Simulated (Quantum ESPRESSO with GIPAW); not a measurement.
# ¹¹³Cd powder pattern of KCdCO₃F at rest

KCdCO₃F in the hexagonal space group P6̄c2. The magnetic shielding tensors come from a GIPAW calculation (PBE, Quantum ESPRESSO), after the atoms had been relaxed in the given cell. The plot shows what the Cd site would give in a powder that doesn't spin, from the shielding tensor alone; couplings to other nuclei are left out, and 2.5 ppm of broadening is added. No reference line is used, so all values count from the isotropic shift.

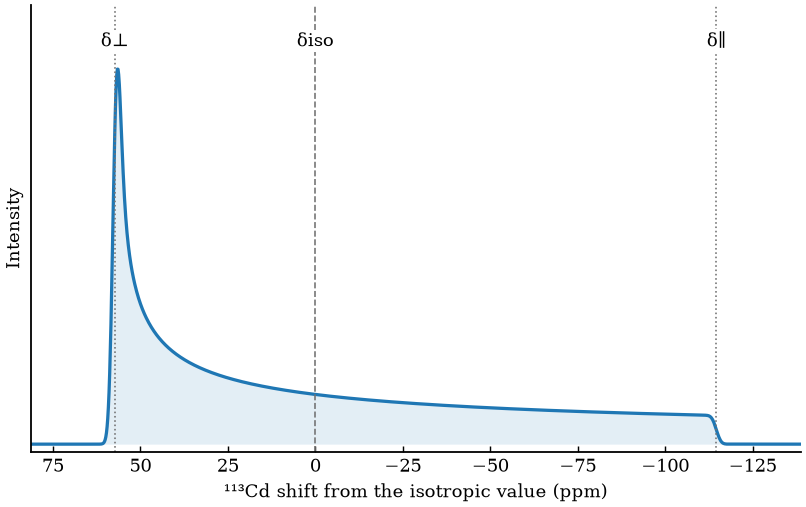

Each Cd atom has two F and three O at 2.21 to 2.27 Å. Two of the three principal shifts coincide, so the pattern has one high edge at δ⊥ = 57.3 ppm, where the field lies across the unique axis, and runs out at δ∥ = −114.6 ppm, where it lies along it. Far more crystallites have the axis across the field than along it, which is why the edge at δ⊥ is the high one. The span is 171.9 ppm. Fast spinning at the magic angle would gather all this into one line at zero, the mean of the three.

Wall times in the study that this comes from, which may hold more runs than are used here (PBE, KCdCO3F, 14 atoms, k-mesh 6×6×3, cutoff 55 Ry), all on 8 MPI ranks of Intel Xeon 6975P-C (Granite Rapids), shared host:

| program | run | wall time |
| --- | --- | --- |
| Quantum ESPRESSO's pw.x | SCF | 93 s |
| Quantum ESPRESSO's gipaw.x | NMR shieldings | 8.1 min |

Each time is that of one step. Some steps read the files of earlier runs, which need not all be listed here.

[This study's Quantum ESPRESSO runs used a patched development version (8.0dev).]
